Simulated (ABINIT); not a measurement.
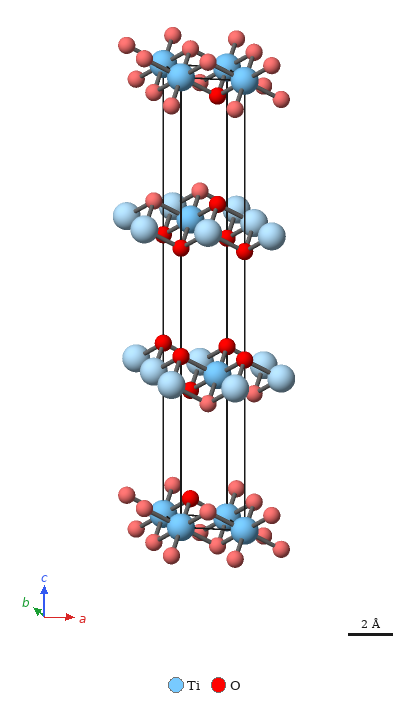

*The structure (ball-and-stick view of the cell 3 times as large as that of the calculation, set on its symmetry axes, seen slightly off an axis; neighbours outside the cell are drawn fainter). An atom can appear more than once, as a periodic image.*

**Run report: TiO2, single-point calculation**

TiO2 (R-3m, 3 atoms in the cell), computed with Kohn-Sham DFT of a periodic cell, LDA, JTH PAW LDA v2.0, no spin polarisation (ABINIT 10.8.3).

The structure derives from a Materials Project entry.

**Input file**
```
pp_dirpath "./"
pseudos "Ti.LDA_PW-JTH.xml, O.LDA_PW-JTH.xml"

acell 7.1924471802 7.1924471802 7.1924471802 Angstrom
rprim
     0.2081810494     0.1201933849     0.9706771868
    -0.2081810494     0.1201933849     0.9706771868
     0.0000000000    -0.2403867698     0.9706771868
ntypat 2
znucl 22 8
natom 3
typat 1 2 2
xred
     0.0000000000     0.0000000000     0.0000000000
     0.3795330000     0.3795330000     0.3795330000
     0.6204670000     0.6204670000     0.6204670000

ecut 517.016339 eV
pawecutdg 38.0

kptopt 1
ngkpt 8 8 8
nshiftk 1
shiftk 0.0 0.0 0.0

ixc 7

nband 16
occopt 3
tsmear 0.05 eV

nstep 100
tolvrs 1.0e-9

iomode 3
prtwf 0
prtden 0
prteig 0
prtebands 0
enunit 2
```

Machine: 4 threads of Arm Neoverse V1, 24 GiB of memory available, shared host.

Run as:
```bash
mpirun --bind-to none -np 4 abinit run.abi > log 2>&1
```

**What the program printed**
```
.Version 10.8.3 of ABINIT
 Symmetries : space group R-3 m (#166); Bravais hR (rhombohedral)
================================================================================
 Values of the parameters that define the memory need of the present run
     intxc =       0    ionmov =       0      iscf =      17    lmnmax =      18
     lnmax =       6     mgfft =      54  mpssoang =       3    mqgrid =    3001
     natom =       3  nloc_mem =       2    nspden =       1   nspinor =       1
    nsppol =       1      nsym =      12    n1xccc =       1    ntypat =       2
    occopt =       3   xclevel =       1
       mpw =        1478          nfft =      157464          nkpt =          65
Pmy_natom=         1
 PAW method is used; the additional fine FFT grid is defined by:
   mgfftf=        80    nfftf =    512000
================================================================================
================================================================================

--------------------------------------------------------------------------------
------------- Echo of variables that govern the present computation ------------
--------------------------------------------------------------------------------
 -outvars: echo values of preprocessed input variables --------
            acell      1.3591755346E+01  1.3591755346E+01  1.3591755346E+01 Bohr
              amu      4.78800000E+01  1.59994000E+01
             ecut      1.90000000E+01 Hartree
           enunit           2
                       outvar_i_n : Printing only first  50 k-points.
              ixc           7
                       outvar_i_n : Printing only first  50 k-points.
         kptrlatt        8    0    0      0    8    0      0    0    8
          kptrlen      4.52727343E+01
            natom           3
            nband          16
            ngfft          54      54      54
          ngfftdg          80      80      80
             nkpt          65
            nstep         100
             nsym          12
           ntypat           2
                       prtocc : prtvol=0, do not print more k-points.
           occopt           3
        pawecutdg      3.80000000E+01 Hartree
           prtden           0
        prtebands           0
           prteig           0
            prtwf           0
            rprim      2.0818104940E-01  1.2019338490E-01  9.7067718680E-01
                      -2.0818104940E-01  1.2019338490E-01  9.7067718680E-01
                       0.0000000000E+00 -2.4038676980E-01  9.7067718680E-01
          spgroup         166
           tolvrs      1.00000000E-09
           tsmear      1.83746611E-03 Hartree
            typat      1  2  2
           useylm           1
                       outvars : Printing only first  50 k-points.
           xangst      0.0000000000E+00  0.0000000000E+00  0.0000000000E+00
                       3.7803792510E-18 -2.2725362278E-17  7.9491794667E+00
                      -1.8134226297E-17 -4.1846268692E-17  1.2995453719E+01
            xcart      0.0000000000E+00  0.0000000000E+00  0.0000000000E+00
                       7.1438814365E-18 -4.2944710818E-17  1.5021772118E+01
                      -3.4268721207E-17 -7.9077987219E-17  2.4557848410E+01
             xred      0.0000000000E+00  0.0000000000E+00  0.0000000000E+00
                       3.7953300000E-01  3.7953300000E-01  3.7953300000E-01
                       6.2046700000E-01  6.2046700000E-01  6.2046700000E-01
            znucl       22.00000    8.00000

================================================================================

 chkinp: Checking input parameters for consistency.

================================================================================
== DATASET  1 ==================================================================

--- !DatasetInfo
iteration_state: {dtset: 1, }
dimensions: {natom: 3, nkpt: 65, mband: 16, nsppol: 1, nspinor: 1, nspden: 1, mpw: 1478, }
cutoff_energies: {ecut:  19.0, pawecutdg:  38.0, }
electrons: {nelect:   2.40000000E+01, charge:   0.00000000E+00, occopt:   3.00000000E+00, tsmear:   1.83746611E-03, }
meta: {optdriver: 0, ionmov: 0, optcell: 0, iscf: 17, paral_kgb: 0, }
...

 Exchange-correlation functional for the present dataset will be:
  LDA: Perdew-Wang 92 LSD fit to Ceperley-Alder data - ixc=7
  J.P.Perdew and Y.Wang, PRB 45, 13244 (1992)

 Real(R)+Recip(G) space primitive vectors, cartesian coordinates (Bohr,Bohr^-1):
 R(1)=  2.8295459  1.6336391 13.1932068  G(1)=  0.1767068  0.1020217  0.0252655
 R(2)= -2.8295459  1.6336391 13.1932068  G(2)= -0.1767068  0.1020217  0.0252655
 R(3)=  0.0000000 -3.2672782 13.1932068  G(3)=  0.0000000 -0.2040434  0.0252655
 Unit cell volume ucvol=  3.6591017E+02 bohr^3
 Angles (23,13,12)=  2.40315567E+01  2.40315567E+01  2.40315567E+01 degrees

 Coarse grid specifications (used for wave-functions):

 getcut: wavevector=  0.0000  0.0000  0.0000  ngfft=  54  54  54
         ecut(hartree)=     19.000   => boxcut(ratio)=   2.02609

 Fine grid specifications (used for densities):

 getcut: wavevector=  0.0000  0.0000  0.0000  ngfft=  80  80  80
         ecut(hartree)=     38.000   => boxcut(ratio)=   2.12226

--- Pseudopotential description ------------------------------------------------
- pspini: atom type   1  psp file is ./Ti.LDA_PW-JTH.xml
 Pseudopotential format is: paw10
 basis_size (lnmax)=  6 (lmn_size= 18), orbitals=   0   0   1   1   2   2
 Spheres core radius: rc_sph= 2.30802695
 Shapefunction is BESSEL type: shapef(r,l)=aa(1,l)*jl(q(1,l)*r)+aa(2,l)*jl(q(2,l)*r)
 Radius for shape functions =  2.01037111
 Compensation charge density is not taken into account in XC energy/potential

- pspini: atom type   2  psp file is ./O.LDA_PW-JTH.xml
 Pseudopotential format is: paw10
 basis_size (lnmax)=  4 (lmn_size=  8), orbitals=   0   0   1   1
 Spheres core radius: rc_sph= 1.41465230
 Shapefunction is SIN type: shapef(r)=[sin(pi*r/rshp)/(pi*r/rshp)]**2
 Radius for shape functions =  1.20231231
 Compensation charge density is not taken into account in XC energy/potential

   8.15058986E+02                                ecore*ucvol(ha*bohr**3)
--------------------------------------------------------------------------------

================================================================================

--- !BeginCycle
iteration_state: {dtset: 1, }
solver: {iscf: 17, nstep: 100, nline: 4, wfoptalg: 10, }
tolerances: {tolvrs: 1.00E-09, }
...

     iter   Etot(hartree)      deltaE(h)  residm     nres2
 ETOT  1  -89.096778371807    -8.910E+01 4.240E+00 6.921E+01
 ETOT  2  -91.253677908228    -2.157E+00 1.036E-01 1.423E+02
 ETOT  3  -91.272318497278    -1.864E-02 1.807E-02 1.840E+02
 ETOT  4  -91.234528163757     3.779E-02 6.872E-02 3.125E+02
 ETOT  5  -91.183913751698     5.061E-02 3.817E-02 6.821E+00
 ETOT  6  -91.212886501768    -2.897E-02 2.212E-02 5.827E+01
 ETOT  7  -91.195353307841     1.753E-02 6.025E-03 1.845E+01
 ETOT  8  -91.192170283605     3.183E-03 9.812E-03 9.831E+00
 ETOT  9  -91.189702052812     2.468E-03 3.588E-03 4.315E+00
 ETOT 10  -91.187934728251     1.767E-03 1.950E-03 4.294E-01
 ETOT 11  -91.187859431950     7.530E-05 2.490E-03 1.087E-02
 ETOT 12  -91.187907200757    -4.777E-05 4.684E-04 6.342E-03
 ETOT 13  -91.187923686157    -1.649E-05 1.338E-03 1.569E-03
 ETOT 14  -91.187927206921    -3.521E-06 1.384E-03 1.174E-04
 ETOT 15  -91.187929113502    -1.907E-06 7.582E-04 2.722E-05
 ETOT 16  -91.187929474618    -3.611E-07 1.046E-03 5.279E-06
 ETOT 17  -91.187929529971    -5.535E-08 7.677E-04 8.712E-07
 ETOT 18  -91.187929535152    -5.181E-09 9.454E-04 7.501E-08
 ETOT 19  -91.187929536319    -1.167E-09 4.329E-04 1.682E-09
 ETOT 20  -91.187929536325    -5.699E-12 7.819E-04 1.697E-09
 ETOT 21  -91.187929536329    -4.206E-12 2.177E-04 1.866E-09
 ETOT 22  -91.187929536321     8.768E-12 1.708E-04 2.589E-09
 ETOT 23  -91.187929536319     1.563E-12 1.888E-04 1.863E-10

 At SCF step   23       nres2   =  1.86E-10 < tolvrs=  1.00E-09 =>converged.

 Cartesian components of stress tensor (hartree/bohr^3)
  sigma(1 1)=  3.06228192E-04  sigma(3 2)=  0.00000000E+00
  sigma(2 2)=  3.06228193E-04  sigma(3 1)=  0.00000000E+00
  sigma(3 3)=  1.74899173E-04  sigma(2 1)=  0.00000000E+00

--- !ResultsGS
iteration_state: {dtset: 1, }
comment   : Summary of ground state results
lattice_vectors:
- [  2.8295459,   1.6336391,  13.1932068, ]
- [ -2.8295459,   1.6336391,  13.1932068, ]
- [  0.0000000,  -3.2672782,  13.1932068, ]
lattice_lengths: [  13.59176,   13.59176,   13.59176, ]
lattice_angles: [ 24.032,  24.032,  24.032, ] # degrees, (23, 13, 12)
lattice_volume:   3.6591017E+02
convergence: {deltae:  1.563E-12, res2:  1.863E-10, residm:  1.888E-04, diffor: null, }
etotal    :  -9.11879295E+01
entropy   :   0.00000000E+00
fermie    :  -3.74507435E-03
cartesian_stress_tensor: # hartree/bohr^3
- [  3.06228192E-04,   0.00000000E+00,   0.00000000E+00, ]
- [  0.00000000E+00,   3.06228193E-04,   0.00000000E+00, ]
- [  0.00000000E+00,   0.00000000E+00,   1.74899173E-04, ]
pressure_GPa:  -7.7216E+00
xred      :
- [  0.0000E+00,   0.0000E+00,   0.0000E+00, Ti]
- [  3.7953E-01,   3.7953E-01,   3.7953E-01,  O]
- [  6.2047E-01,   6.2047E-01,   6.2047E-01,  O]
cartesian_forces: # hartree/bohr
- [ -0.00000000E+00,  -0.00000000E+00,  -0.00000000E+00, ]
- [  6.35959796E-18,   7.25367796E-18,  -1.58819075E-02, ]
- [ -6.35959796E-18,  -7.25367796E-18,   1.58819075E-02, ]
force_length_stats: {min:   0.00000000E+00, max:   1.58819075E-02, mean:   1.05879383E-02, }
...

 Integrated electronic density in atomic spheres:
 ------------------------------------------------
 Atom  Sphere_radius  Integrated_density
    1        2.30803         10.35910767
    2        1.41465          4.53892631
    3        1.41465          4.53892631

================================================================================

 ----iterations are completed or convergence reached----

 Mean square residual over all n,k,spin=   35.594E-08; max=  18.875E-05
 reduced coordinates (array xred) for    3 atoms
       0.000000000000      0.000000000000      0.000000000000
       0.379533000000      0.379533000000      0.379533000000
       0.620467000000      0.620467000000      0.620467000000
 rms dE/dt=  1.7108E-01; max dE/dt=  2.0953E-01; dE/dt below (all hartree)
    1       0.000000000000      0.000000000000      0.000000000000
    2       0.209533290797      0.209533290797      0.209533290797
    3      -0.209533290797     -0.209533290797     -0.209533290797

 cartesian coordinates (angstrom) at end:
    1      0.00000000000000     0.00000000000000     0.00000000000000
    2      0.00000000000000    -0.00000000000000     7.94917946669839
    3     -0.00000000000000    -0.00000000000000    12.99545371855399

 cartesian forces (hartree/bohr) at end:
    1     -0.00000000000000    -0.00000000000000    -0.00000000000000
    2      0.00000000000000     0.00000000000000    -0.01588190750722
    3     -0.00000000000000    -0.00000000000000     0.01588190750722
 frms,max,avg= 7.4868030E-03 1.5881908E-02   0.000E+00  0.000E+00  0.000E+00 h/b

 cartesian forces (eV/Angstrom) at end:
    1     -0.00000000000000    -0.00000000000000    -0.00000000000000
    2      0.00000000000000     0.00000000000000    -0.81668052004309
    3     -0.00000000000000    -0.00000000000000     0.81668052004309
 frms,max,avg= 3.8498689E-01 8.1668052E-01   0.000E+00  0.000E+00  0.000E+00 e/A
 length scales= 13.591755345636 13.591755345636 13.591755345636 bohr
              =  7.192447180200  7.192447180200  7.192447180200 angstroms
 Fermi (or HOMO) energy (hartree) =  -0.00375   Average Vxc (hartree)=  -0.28731
 Eigenvalues (hartree) for nkpt=  65  k points:
 kpt#   1, nband= 16, wtk=  0.00195, kpt=  0.0000  0.0000  0.0000 (reduced coord)
  -2.10038   -1.23977   -1.22988   -1.22988   -0.68217   -0.61493   -0.18717   -0.18585
  -0.18585   -0.07617   -0.05920   -0.05920    0.04326    0.04326    0.10632    0.19943
      occupation numbers for kpt#   1
   2.00000    2.00000    2.00000    2.00000    2.00000    2.00000    2.00000    2.00000
   2.00000    2.00000    2.00000    2.00000    0.00000    0.00000    0.00000    0.00000
 prteigrs : prtvol=0 or 1, do not print more k-points.

 Fermi (or HOMO) energy (eV) =  -0.10191   Average Vxc (eV)=  -7.81809
 Eigenvalues (   eV  ) for nkpt=  65  k points:
 kpt#   1, nband= 16, wtk=  0.00195, kpt=  0.0000  0.0000  0.0000 (reduced coord)
 -57.15419  -33.73599  -33.46679  -33.46679  -18.56288  -16.73319   -5.09313   -5.05713
  -5.05713   -2.07262   -1.61079   -1.61079    1.17703    1.17703    2.89324    5.42688
 prteigrs : prtvol=0 or 1, do not print more k-points.

--- !EnergyTerms
iteration_state     : {dtset: 1, }
comment             : Components of total free energy in Hartree
kinetic             :  2.26668039543344E+01
hartree             :  6.41838863488270E+01
xc                  : -9.03085997147035E+00
Ewald energy        : -1.62804937549993E+01
psp_core            :  2.22748383750775E+00
local_psp           : -1.56854821015431E+02
PAW spherical_terms :  1.90007425169307E+00
internal            : -9.11879263495380E+01
'-kT*entropy'       : -4.66869195019064E-14
total_energy        : -9.11879263495380E+01
total_energy_eV     : -2.48134988486735E+03
...

--- !EnergyTermsDC
iteration_state     : {dtset: 1, }
comment             : '"Double-counting" decomposition of free energy'
band_energy         : -1.57849723542569E+01
Ewald energy        : -1.62804937549993E+01
psp_core            :  2.22748383750775E+00
xc_dc               : -6.19860375976162E+01
PAW spherical_terms :  6.36090333045670E-01
internal            : -9.11879295363189E+01
'-kT*entropy'       : -4.66869195019064E-14
total_energy_dc     : -9.11879295363190E+01
total_energy_dc_eV  : -2.48134997158407E+03
...

--- !EnergyTermsWithPAWCore
iteration_state     : {dtset: 1, }
comment             : 'Components of total free energy, including PAW core contributions'
Total energy        : -1.00179602790774E+03
Total energy DC     : -1.00179603109453E+03
Total energy (eV)   : -2.72602586550872E+04
Total energy DC (eV): -2.72602587418039E+04
...

 Cartesian components of stress tensor (hartree/bohr^3)
  sigma(1 1)=  3.06228192E-04  sigma(3 2)=  0.00000000E+00
  sigma(2 2)=  3.06228193E-04  sigma(3 1)=  0.00000000E+00
  sigma(3 3)=  1.74899173E-04  sigma(2 1)=  0.00000000E+00

-Cartesian components of stress tensor (GPa)         [Pressure= -7.7216E+00 GPa]
- sigma(1 1)=  9.00954446E+00  sigma(3 2)=  0.00000000E+00
- sigma(2 2)=  9.00954449E+00  sigma(3 1)=  0.00000000E+00
- sigma(3 3)=  5.14571132E+00  sigma(2 1)=  0.00000000E+00

== END DATASET(S) ==============================================================
================================================================================

 -outvars: echo values of variables after computation  --------
            acell      1.3591755346E+01  1.3591755346E+01  1.3591755346E+01 Bohr
           etotal     -9.1187929536E+01
            fcart     -0.0000000000E+00 -0.0000000000E+00 -0.0000000000E+00
                       6.3595979629E-18  7.2536779647E-18 -1.5881907507E-02
                      -6.3595979629E-18 -7.2536779647E-18  1.5881907507E-02
            rprim      2.0818104940E-01  1.2019338490E-01  9.7067718680E-01
                      -2.0818104940E-01  1.2019338490E-01  9.7067718680E-01
                       0.0000000000E+00 -2.4038676980E-01  9.7067718680E-01
           strten      3.0622819181E-04  3.0622819301E-04  1.7489917267E-04
                       0.0000000000E+00  0.0000000000E+00  0.0000000000E+00
           xangst      0.0000000000E+00  0.0000000000E+00  0.0000000000E+00
                       3.7803792510E-18 -2.2725362278E-17  7.9491794667E+00
                      -1.8134226297E-17 -4.1846268692E-17  1.2995453719E+01
             xred      0.0000000000E+00  0.0000000000E+00  0.0000000000E+00
                       3.7953300000E-01  3.7953300000E-01  3.7953300000E-01
                       6.2046700000E-01  6.2046700000E-01  6.2046700000E-01
 Calculation completed.
```

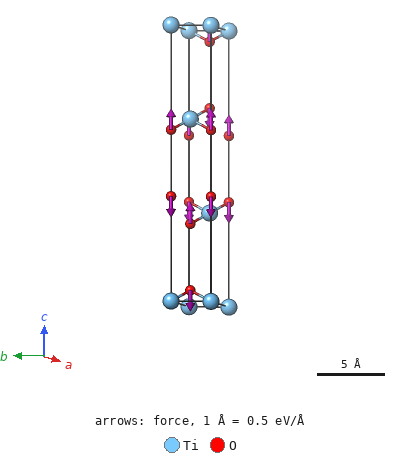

*Forces on the atoms as pink arrows (ball-and-stick view of the cell 3 times as large as that of the calculation, set on its symmetry axes, seen at an oblique angle).*

The largest act on O2, O3 (0.82 eV/Å). Atoms are counted from 1 in the order of the input and aren't labelled in the picture. The geometry is not a stationary point of this energy.

**Key numbers**

| quantity | value |
| --- | --- |
| outcome | converged |
| space group (tolerance 0.01 Å) | R-3m (166) |
| electrons treated | 24 |
| free energy | −2481.3500 eV |
| Fermi energy | −0.102 eV |
| gap on the k-point mesh | 2.63 eV |
| pressure | −7.72 GPa |
| largest force (length of the vector) | 0.817 eV/Å |
| wall time | 91 s (CPU time 6.1 min) |
| peak memory | 0.84 GiB |

The cell is under a tension of 7.7 GPa at this level, so it is not at its equilibrium volume.
